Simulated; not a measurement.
**Geometry relaxation of AgPbSeF (part 1 of 3)**

AgPbSeF (P4/nmm, 8 atoms in the cell), computed with DFT, revPBE, plane waves, PAW, no spin polarisation.

The structure derives from an entry of the Crystallography Open Database.

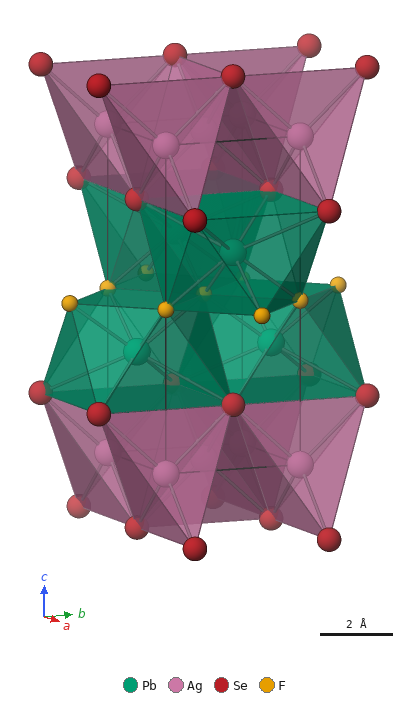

Figure 1. The starting structure (polyhedral view of the cell of the calculation, seen slightly off an axis; polyhedra are completed across the faces of the cell). An atom can appear more than once, as a periodic image.

## Input file
```yaml
crystal:
  lattice:
    - [4.0882990402, 0.0, 0.0]
    - [0.0, 4.0882990402, 0.0]
    - [0.0, 0.0, 9.3076360995]
  atoms:
    - { symbol: Pb, position: [0.5, 0.0, 0.3394115792] }
    - { symbol: Pb, position: [0.0, 0.5, 0.6605884208] }
    - { symbol: Ag, position: [0.0, 0.0, 0.0] }
    - { symbol: Ag, position: [0.5, 0.5, 0.0] }
    - { symbol: Se, position: [0.0, 0.5, 0.1958470868] }
    - { symbol: Se, position: [0.5, 0.0, 0.8041529132] }
    - { symbol: F, position: [0.0, 0.0, 0.5] }
    - { symbol: F, position: [0.5, 0.5, 0.5] }
basis:
  ecutwfc: 420
kpoints:
  mp_grid: { grid: [6, 6, 4] }
hamiltonian:
  xc: revpbe
scf:
  occupations: { method: methfessel_paxton, width: 0.001 }
output:
  forces: true
  eigenvalues: true
  stress: true
relax:
  adjacent_minimum: "off"
  f_tol: 0.01
  max_steps: 50
  cell: { stress_tol: 0.1 }
```

Run on 8 threads of Intel Xeon @ 2.50GHz (Skylake/Cascade Lake), 32 GiB of memory available, shared host.

Launched with:
```bash
dft run input.yaml --threads 8 --pin off --max-ram 14336MiB --backend cpu --events-out ev --progress --plain --runs-dir out
```

## Output
```
Engine: dft, x86_64-unknown-linux-gnu
Pseudopotentials: kind: paw
Pseudopotential: Pb, paw, valence charge 14, recommended cutoff 420 eV (normal), Pb.paw
Pseudopotential: Ag, paw, valence charge 19, recommended cutoff 420 eV (normal), Ag.paw
Pseudopotential: Se, paw, valence charge 16, recommended cutoff 420 eV (normal), Se.paw
Pseudopotential: F, paw, valence charge 7, recommended cutoff 420 eV (normal), F.paw
Functional definition: revPBE
  parameter kappa = 1.245
  parameter beta = 0.06672455060314922
  exchange = pbe_x(kappa = kappa, mu = beta*pi^2/3)
  correlation = pbe_c(beta = beta)
Crystal: 8 atoms, lattice volume = 155.570 Å³
Basis set: ecut = 420 eV, 3039 PW (Γ), exchange–correlation on 60×60×128 points (8 copies of the dense FFT grid, shifted against one another)
Bands: 68, of which v1, the nominal top of the filled ones, is band 56 counted from 1 (55 counted from 0)
Symmetry: 16 space group operations
Space group: P4/nmm (ITA 129), of the structure as read, at distance tolerance 5.4e-5 Å
k-points: 30 of 144
Non-local potential: Pb, projectors of the file, l = 0: 2, l = 1: 2, l = 2: 2, l = 3: 2
Non-local potential: Ag, projectors of the file, l = 0: 3, l = 1: 2, l = 2: 2, l = 3: 1
Non-local potential: Se, projectors of the file, l = 0: 2, l = 1: 2, l = 2: 3, l = 3: 1
Non-local potential: F, projectors of the file, l = 0: 2, l = 1: 2, l = 2: 1
PAW form: soft (Blöchl's): semilocal exchange-correlation on the pseudo side does not see the compensation charge
PAW frozen core: Pb, regenerated for the run's functional, and the local potential with it (the file was generated under x = pbe(κ = 0.804, μ = 0.2195149727645171), c = pbe(β = 0.06672455060314922))
PAW frozen core: Ag, regenerated for the run's functional, and the local potential with it (the file was generated under x = pbe(κ = 0.804, μ = 0.2195149727645171), c = pbe(β = 0.06672455060314922))
PAW frozen core: Se, regenerated for the run's functional, and the local potential with it (the file was generated under x = pbe(κ = 0.804, μ = 0.2195149727645171), c = pbe(β = 0.06672455060314922))
PAW frozen core: F, regenerated for the run's functional, and the local potential with it (the file was generated under x = pbe(κ = 0.804, μ = 0.2195149727645171), c = pbe(β = 0.06672455060314922))
PAW one-centre angular grid: Pb, 590 points (default); XC on 64 Gauss nodes
PAW one-centre angular grid: Ag, 590 points (default); XC on 64 Gauss nodes
PAW one-centre angular grid: Se, 590 points (default); XC on 64 Gauss nodes
PAW one-centre angular grid: F, 110 points (default); XC on 64 Gauss nodes
Initial density: superposition of atomic densities (neutral atoms: chi_scale 0, normalization atom), corrected by the library's trained network
Initial wavefunctions: pseudopotential atomic-orbital guess
Functional: x = revpbe(κ = 1.245, μ = 0.2195149727645171), c = pbe(β = 0.06672455060314922)
SCF iter   1: F=—  HF=-51595.932214 eV  |F-HF|=—  |Δ(HF+E_count)|=         —  Δρ=3.52e-3  dr2=1.65e-2  ethr=1.77e-3  ⟨swp⟩=6.1  Hψ=7532  notcnv=0  defer=32
preconditioner: auto → Resta (q_TF=auto, 2.583 Å⁻¹)  ε∞=4.5  [insulator: Δε(μ)=1.328 eV  Ē_g=13.854 eV  σ=0.001 eV  W_gap=1.00  n_scr=54 (ndim 8)  ℏωp=26.0 eV  f_vac=0.015  D(μ)=0.00/eV (n_scr^D=0)  ε∞_Penn≈4.5]
SCF iter   2: F=—  HF=-51595.931033 eV  |F-HF|=—  |Δ(HF+E_count)|=   1.18e-3  S|Δr|=    0.00e0  Δρ=1.46e-3  dr2=1.87e-3  ethr=1.47e-5  ⟨swp⟩=2.8  Hψ=3861  notcnv=0  defer=126
SCF iter   3: F=—  HF=-51595.931274 eV  |F-HF|=—  |Δ(HF+E_count)|=   2.41e-4  S|Δr|=    0.00e0  Δρ=6.94e-4  dr2=5.92e-4  ethr=1.67e-6  ⟨swp⟩=2.8  Hψ=3006  notcnv=0  defer=126
SCF iter   4: F=—  HF=-51595.931513 eV  |F-HF|=—  |Δ(HF+E_count)|=   2.40e-4  S|Δr|=    0.00e0  Δρ=2.47e-4  dr2=9.89e-5  ethr=5.29e-7  ⟨swp⟩=2.9  Hψ=3369  notcnv=0  defer=126
SCF iter   5: F=—  HF=-51595.931548 eV  |F-HF|=—  |Δ(HF+E_count)|=   3.47e-5  S|Δr|=    0.00e0  Δρ=1.01e-4  dr2=1.80e-5  ethr=8.83e-8  ⟨swp⟩=2.2  Hψ=2879  notcnv=0  defer=126
SCF iter   6: F=—  HF=-51595.931556 eV  |F-HF|=—  |Δ(HF+E_count)|=   7.76e-6  S|Δr|=    0.00e0  Δρ=2.96e-5  dr2=1.78e-6  ethr=1.61e-8  ⟨swp⟩=2.0  Hψ=3288  notcnv=0  defer=126
SCF iter   7: F=—  HF=-51595.931558 eV  |F-HF|=—  |Δ(HF+E_count)|=   2.85e-6  S|Δr|=    0.00e0  Δρ=8.96e-6  dr2=1.35e-7  ethr=1.59e-9  ⟨swp⟩=2.0  Hψ=3258  notcnv=0  defer=126
SCF iter   8: F=-51595.931559 eV  HF=-51595.931559 eV  |F-HF|=1.41e-8  |Δ(HF+E_count)|=   1.53e-7  S|Δr|=    0.00e0  Δρ=2.82e-6  dr2=1.33e-8  ethr=8.93e-11  ⟨swp⟩=9.8  Hψ=9395  notcnv=0
SCF 1 converged in 8 iterations: F = -51595.931559 eV  dr2 = 1.33e-8
  greatest PAW one-centre occupation: 1.000 electrons in one spin orbital (limit 2), on the Ag atom at site 3 (counted from 0), in its partial waves of l = 0
relax step   1: F+E_penalty+E_count = -51595.93155861 eV  Δ(F+E_penalty+E_count) = +0.000e0 eV  max|allowed force component| = 2.854e-1 eV/Å  Δτ_max = 0.0000 Å  P = +7.096 GPa  Ω = 155.570 Å³  (8 SCF iters, dr2 threshold 1.00e-7 eV, accepted)
Crystal: 8 atoms, lattice volume = 178.693 Å³
Basis set: ecut = 420 eV, 3465 PW (Γ), exchange–correlation on 60×60×128 points (8 copies of the dense FFT grid, shifted against one another)
Initial density: handed on by an earlier stage of this run
Initial wavefunctions: those handed on with the density
SCF iter   1: F=—  HF=-51597.110957 eV  |F-HF|=—  |Δ(HF+E_count)|=         —  Δρ=2.19e-2  dr2=5.77e0  ethr=3.10e-3  ⟨swp⟩=5.0  Hψ=8816  notcnv=0  defer=1
preconditioner: auto → Resta (q_TF=auto, 2.524 Å⁻¹)  ε∞=4.5  [insulator: Δε(μ)=0.580 eV  Ē_g=12.522 eV  σ=0.001 eV  W_gap=1.00  n_scr=54 (ndim 8)  ℏωp=23.6 eV  f_vac=0.039  D(μ)=0.00/eV (n_scr^D=0)  ε∞_Penn≈4.5]
SCF iter   2: F=—  HF=-51596.248959 eV  |F-HF|=—  |Δ(HF+E_count)|=   8.62e-1  S|Δr|=    0.00e0  Δρ=1.26e-2  dr2=2.52e-1  ethr=3.10e-3  ⟨swp⟩=2.9  Hψ=2930  notcnv=0  defer=120
SCF iter   3: F=—  HF=-51596.190387 eV  |F-HF|=—  |Δ(HF+E_count)|=   5.86e-2  S|Δr|=    0.00e0  Δρ=3.05e-3  dr2=7.02e-2  ethr=2.25e-4  ⟨swp⟩=2.1  Hψ=3788  notcnv=0  defer=120
SCF iter   4: F=—  HF=-51596.175536 eV  |F-HF|=—  |Δ(HF+E_count)|=   1.49e-2  S|Δr|=    0.00e0  Δρ=2.11e-3  dr2=1.00e-2  ethr=6.27e-5  ⟨swp⟩=2.4  Hψ=2531  notcnv=0  defer=120
SCF iter   5: F=—  HF=-51596.174777 eV  |F-HF|=—  |Δ(HF+E_count)|=   7.58e-4  S|Δr|=    0.00e0  Δρ=7.32e-4  dr2=1.14e-3  ethr=8.95e-6  ⟨swp⟩=3.0  Hψ=4468  notcnv=0  defer=120
SCF iter   6: F=—  HF=-51596.174768 eV  |F-HF|=—  |Δ(HF+E_count)|=   8.84e-6  S|Δr|=    0.00e0  Δρ=3.56e-4  dr2=1.90e-4  ethr=1.02e-6  ⟨swp⟩=3.0  Hψ=3769  notcnv=0  defer=120
SCF iter   7: F=—  HF=-51596.175206 eV  |F-HF|=—  |Δ(HF+E_count)|=   4.37e-4  S|Δr|=    0.00e0  Δρ=9.18e-5  dr2=1.64e-5  ethr=1.69e-7  ⟨swp⟩=3.0  Hψ=3261  notcnv=0  defer=120
SCF iter   8: F=—  HF=-51596.175243 eV  |F-HF|=—  |Δ(HF+E_count)|=   3.72e-5  S|Δr|=    0.00e0  Δρ=5.43e-5  dr2=5.87e-6  ethr=1.46e-8  ⟨swp⟩=2.1  Hψ=3629  notcnv=0  defer=120
SCF iter   9: F=—  HF=-51596.175248 eV  |F-HF|=—  |Δ(HF+E_count)|=   4.85e-6  S|Δr|=    0.00e0  Δρ=2.30e-5  dr2=1.01e-6  ethr=5.24e-9  ⟨swp⟩=2.0  Hψ=3691  notcnv=0  defer=120
SCF iter  10: F=-51596.175250 eV  HF=-51596.175250 eV  |F-HF|=1.70e-7  |Δ(HF+E_count)|=   2.33e-6  S|Δr|=    0.00e0  Δρ=6.49e-6  dr2=1.36e-7  ethr=7.14e-10  ⟨swp⟩=12.1  Hψ=10823  notcnv=0
SCF 2 converged in 10 iterations: F = -51596.175250 eV  dr2 = 1.36e-7
  greatest PAW one-centre occupation: 1.000 electrons in one spin orbital (limit 2), on the Se atom at site 5 (counted from 0), in its partial waves of l = 2
relax step   2: F+E_penalty+E_count = -51596.17525005 eV  Δ(F+E_penalty+E_count) = -2.437e-1 eV  max|allowed force component| = 1.081e-1 eV/Å  Δτ_max = 0.0533 Å  P = -1.866 GPa  Ω = 178.693 Å³  energy of the carried Pulay correction = -2.212e-2 eV  (10 SCF iters, dr2 threshold 8.00e-7 eV, accepted)
Crystal: 8 atoms, lattice volume = 172.674 Å³
Basis set: ecut = 420 eV, 3357 PW (Γ), exchange–correlation on 60×60×128 points (8 copies of the dense FFT grid, shifted against one another)
iter 1 solved again at ethr=1.94e-4 eV; its pass at ethr=3.10e-3 eV (dr2=2.17e-1 eV) is discarded
SCF iter   1: F=—  HF=-51596.268160 eV  |F-HF|=—  |Δ(HF+E_count)|=         —  Δρ=5.19e-3  dr2=2.18e-1  ethr=1.94e-4  ⟨swp⟩=2.7  Hψ=9201  notcnv=0
preconditioner: auto → Resta (q_TF=auto, 2.538 Å⁻¹)  ε∞=4.4  [insulator: Δε(μ)=1.343 eV  Ē_g=13.277 eV  σ=0.001 eV  W_gap=1.00  n_scr=54 (ndim 8)  ℏωp=24.6 eV  f_vac=0.028  D(μ)=0.00/eV (n_scr^D=0)  ε∞_Penn≈4.4]
SCF iter   2: F=—  HF=-51596.233470 eV  |F-HF|=—  |Δ(HF+E_count)|=   3.47e-2  S|Δr|=    0.00e0  Δρ=2.88e-3  dr2=1.18e-2  ethr=1.94e-4  ⟨swp⟩=3.2  Hψ=2958  notcnv=0
SCF iter   3: F=—  HF=-51596.230847 eV  |F-HF|=—  |Δ(HF+E_count)|=   2.62e-3  S|Δr|=    0.00e0  Δρ=6.51e-4  dr2=2.54e-3  ethr=1.05e-5  ⟨swp⟩=2.6  Hψ=4094  notcnv=0  defer=122
SCF iter   4: F=—  HF=-51596.230349 eV  |F-HF|=—  |Δ(HF+E_count)|=   4.98e-4  S|Δr|=    0.00e0  Δρ=3.72e-4  dr2=3.24e-4  ethr=2.27e-6  ⟨swp⟩=2.8  Hψ=2604  notcnv=0  defer=122
SCF iter   5: F=—  HF=-51596.230461 eV  |F-HF|=—  |Δ(HF+E_count)|=   1.12e-4  S|Δr|=    0.00e0  Δρ=1.18e-4  dr2=2.45e-5  ethr=2.89e-7  ⟨swp⟩=2.9  Hψ=3612  notcnv=0  defer=122
SCF iter   6: F=—  HF=-51596.230467 eV  |F-HF|=—  |Δ(HF+E_count)|=   5.46e-6  S|Δr|=    0.00e0  Δρ=5.39e-5  dr2=4.13e-6  ethr=2.19e-8  ⟨swp⟩=2.0  Hψ=3706  notcnv=0  defer=122
SCF iter   7: F=-51596.230472 eV  HF=-51596.230471 eV  |F-HF|=6.44e-7  |Δ(HF+E_count)|=   4.17e-6  S|Δr|=    0.00e0  Δρ=2.00e-5  dr2=7.37e-7  ethr=7.14e-10  ⟨swp⟩=9.6  Hψ=10743  notcnv=0
SCF 3 converged in 7 iterations: F = -51596.230472 eV  dr2 = 7.37e-7
relax step   3: F+E_penalty+E_count = -51596.23047163 eV  Δ(F+E_penalty+E_count) = -5.522e-2 eV  max|allowed force component| = 4.247e-2 eV/Å  Δτ_max = 0.0276 Å  P = -0.300 GPa  Ω = 172.674 Å³  energy of the carried Pulay correction = -1.666e-2 eV  (7 SCF iters, dr2 threshold 8.00e-7 eV, accepted)
Crystal: 8 atoms, lattice volume = 171.540 Å³
Basis set: ecut = 420 eV, 3333 PW (Γ), exchange–correlation on 60×60×128 points (8 copies of the dense FFT grid, shifted against one another)
iter 1 solved again at ethr=1.00e-5 eV; its pass at ethr=3.10e-3 eV (dr2=1.12e-2 eV) is discarded
SCF iter   1: F=—  HF=-51596.235395 eV  |F-HF|=—  |Δ(HF+E_count)|=         —  Δρ=1.11e-3  dr2=1.07e-2  ethr=1.00e-5  ⟨swp⟩=3.5  Hψ=8938  notcnv=0
preconditioner: auto → Resta (q_TF=auto, 2.541 Å⁻¹)  ε∞=4.4  [insulator: Δε(μ)=1.294 eV  Ē_g=13.340 eV  σ=0.001 eV  W_gap=1.00  n_scr=54 (ndim 8)  ℏωp=24.7 eV  f_vac=0.028  D(μ)=0.00/eV (n_scr^D=0)  ε∞_Penn≈4.4]
SCF iter   2: F=—  HF=-51596.233693 eV  |F-HF|=—  |Δ(HF+E_count)|=   1.70e-3  S|Δr|=    0.00e0  Δρ=7.31e-4  dr2=7.34e-4  ethr=9.55e-6  ⟨swp⟩=3.2  Hψ=3100  notcnv=0
SCF iter   3: F=—  HF=-51596.233520 eV  |F-HF|=—  |Δ(HF+E_count)|=   1.73e-4  S|Δr|=    0.00e0  Δρ=1.97e-4  dr2=2.51e-4  ethr=6.55e-7  ⟨swp⟩=2.4  Hψ=3637  notcnv=0
SCF iter   4: F=—  HF=-51596.233619 eV  |F-HF|=—  |Δ(HF+E_count)|=   9.94e-5  S|Δr|=    0.00e0  Δρ=1.26e-4  dr2=3.44e-5  ethr=2.24e-7  ⟨swp⟩=3.1  Hψ=2769  notcnv=0
SCF iter   5: F=—  HF=-51596.233621 eV  |F-HF|=—  |Δ(HF+E_count)|=   1.61e-6  S|Δr|=    0.00e0  Δρ=3.89e-5  dr2=2.82e-6  ethr=3.07e-8  ⟨swp⟩=2.0  Hψ=3883  notcnv=0
SCF iter   6: F=—  HF=-51596.233621 eV  |F-HF|=—  |Δ(HF+E_count)|=   1.66e-7  S|Δr|=    0.00e0  Δρ=1.78e-5  dr2=4.43e-7  ethr=3.73e-10  ⟨swp⟩=6.1  Hψ=9934  notcnv=0
SCF iter   7: F=-51596.233622 eV  HF=-51596.233622 eV  |F-HF|=6.96e-8  |Δ(HF+E_count)|=   8.10e-7  S|Δr|=    0.00e0  Δρ=4.06e-6  dr2=3.46e-8  ethr=3.73e-10  ⟨swp⟩=5.4  Hψ=7968  notcnv=0
SCF 4 converged in 7 iterations: F = -51596.233622 eV  dr2 = 3.46e-8
relax step   4: F+E_penalty+E_count = -51596.23362189 eV  Δ(F+E_penalty+E_count) = -3.150e-3 eV  max|allowed force component| = 1.396e-2 eV/Å  Δτ_max = 0.0077 Å  P = +0.075 GPa  Ω = 171.540 Å³  energy of the carried Pulay correction = -1.561e-2 eV  (7 SCF iters, dr2 threshold 4.18e-7 eV, accepted)
Crystal: 8 atoms, lattice volume = 171.676 Å³
iter 1 solved again at ethr=2.62e-7 eV; its pass at ethr=3.10e-3 eV (dr2=2.94e-4 eV) is discarded
```

Run time: the run behind this (8 atoms in its input) took 56 s on 8 threads of Intel Xeon Platinum 8175M (Skylake/Cascade Lake). The machine was shared with other jobs. The program was a development build.
